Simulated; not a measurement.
# Si: gap against strain, [110]

Si (space group Fd3̄m, No. 227), a = 5.432 Å. The crystal was stretched or squeezed along [110] and left free in the directions perpendicular to that; bands by Quantum ESPRESSO with PBEsol. The gap is that between the band edges, searched over the whole zone.

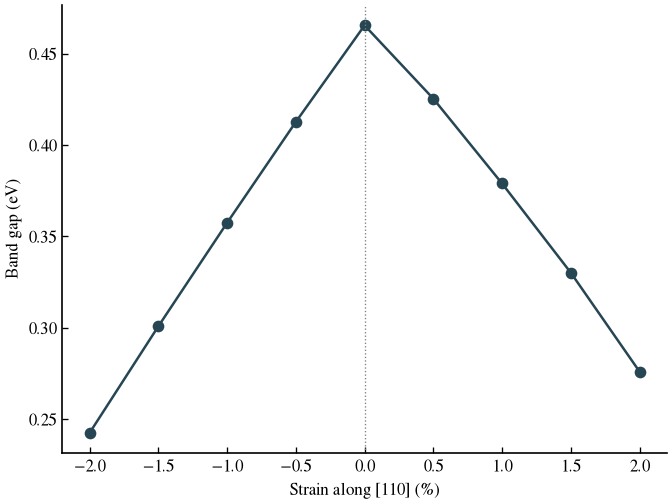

Strain of either sign narrows the gap from its 0.47 eV at rest: compression by 106 meV per percent, stretching by 80 meV per percent, taken from the steps next to rest. Band edges that are degenerate in the cubic crystal split under strain of either sign, which is why the gap has a peak at rest. Gaps from PBEsol tend to fall short of measured ones.

The crystal structure behind this run, an ordinary form of Si, was measured under non-ambient conditions.

Unless a measurement is named, the values are calculated.

Wall times in the study that this comes from, which may hold more runs than are used here (Quantum ESPRESSO's pw.x, PBEsol, Si, 2 atoms, cutoff 40 Ry), all on 3 MPI ranks of Intel Xeon at 2.80GHz (Skylake/Cascade Lake), shared host:

| run | k-mesh | dense mesh | runs | wall time |
| --- | --- | --- | --- | --- |
| SCF | 6×6×6 | – | 1 | 3.9 s |
| cell relaxation | 10×10×10 | – | 1 | 16 s |
| SCF | 10×10×10 | – | 2 | 6 to 6.3 s each |
| states at fixed density | 16×16×16 | 16×16×16 | 1 | 12 s |
| bands at fixed density | – | – | 33 | 2.9 to 15 s each |
| relaxation of atoms | 10×10×10 | – | 10 | 21 to 33 s each |
| states at fixed density | 8×8×8 | 8×8×8 | 8 | 6.2 to 9.8 s each |

Each time is that of one step. Some steps read the files of earlier runs, which need not all be listed here.

[This study's Quantum ESPRESSO runs used version 7.5.]
